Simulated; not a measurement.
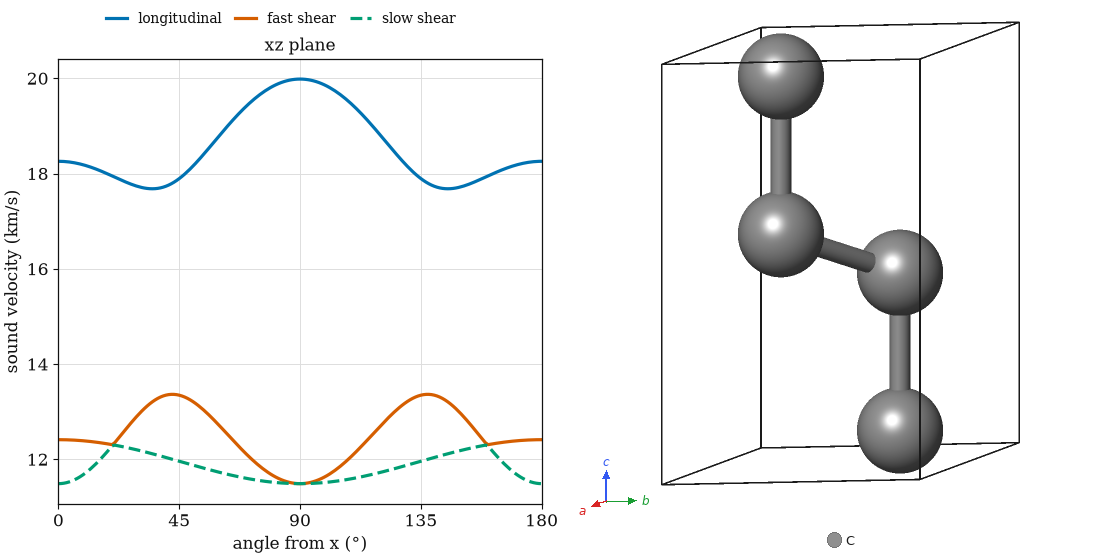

The picture above shows the sound velocities against the direction of travel in the xz plane, from the elastic constants and the density for C, space group P6_3/mmc (No. 194). The cell is drawn beside the plot.

Structure:
```yaml
crystal:
  lattice:
    - [2.52210, 0.00000, 0.00000]
    - [-1.26105, 2.18420, 0.00000]
    - [0.00000, 0.00000, 4.11860]
  atoms:
    - { symbol: C, position: [0.66667, 0.33333, 0.93750] }
    - { symbol: C, position: [0.33333, 0.66667, 0.43750] }
    - { symbol: C, position: [0.66667, 0.33333, 0.56250] }
    - { symbol: C, position: [0.33333, 0.66667, 0.06250] }
```

Method: all-electron LAPW DFT, no spin polarisation; elastic constants in Voigt order on the axes of the given cell. Level: PBE.

k mesh 9×9×5; occupations Fermi–Dirac; smearing width 0.05 eV; potentials all electron LAPW, scalar relativistic; wave cutoff 434.4 eV; density cutoff 1738 eV; program settings basis error eV/atom 0.002.

How fast does sound travel along the Cartesian axes?

Along x the longitudinal wave runs at 18.26 km/s and the transverse ones at 12.41 and 11.49 km/s; along y the longitudinal wave runs at 18.26 km/s and the transverse ones at 12.41 and 11.49 km/s; along z the longitudinal wave runs at 19.98 km/s and the transverse ones at 11.49 and 11.49 km/s; along x + y they run at 18.26, 12.41 and 11.49 km/s (density 3.52 g/cm³).

Caveats: cell stressed by over 3 GPa.

Cost: the PBE elastic-constant run behind this (4 atoms in its input) took 99 s (wall time) on 2 threads of Intel Xeon at 2.7 GHz, with a peak memory of 0.44 GiB. Command: `dft run input.yaml --threads 2 --pin off --max-ram 6144MiB --backend cpu --events-out ev --progress --plain --runs-dir out`. The host was shared with other jobs. The program was a development build.
